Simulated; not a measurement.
# Band structure of PtI₂

A single layer of PtI₂ with a hexagonal cell, 3.1 Å from its lowest to its highest nuclei, a = 4.062 Å in the plane. The bands below were computed with PBE (a plane-wave cutoff of 420 eV and 8 × 8 × 1 k-points). Zero is the Fermi level.

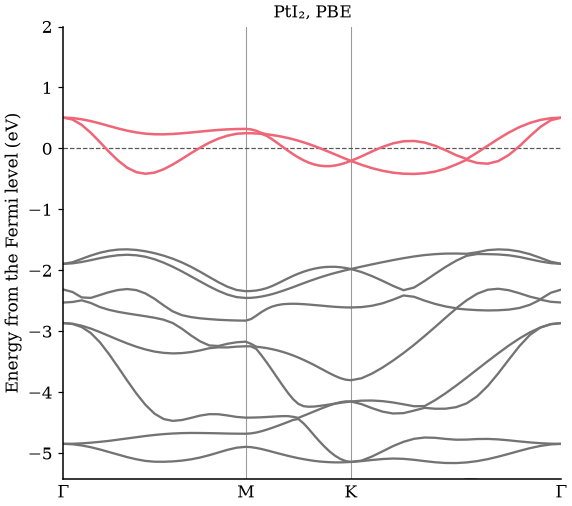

There is no gap: two bands pass through the Fermi level on the path. The lowest of them runs from −0.42 eV between K and Γ (about 30 % of the way from K) to 0.51 eV at Γ. Another, higher up, runs from −0.20 eV at K to 0.51 eV at Γ. Spin–orbit coupling is left out.

The run (SCF and bands, PBE, PtI2, 3 atoms, k-mesh 8×8×1, cutoff 420 eV) took 3.2 s on 4 threads of Intel Xeon Platinum 8488C (Sapphire Rapids), shared host.
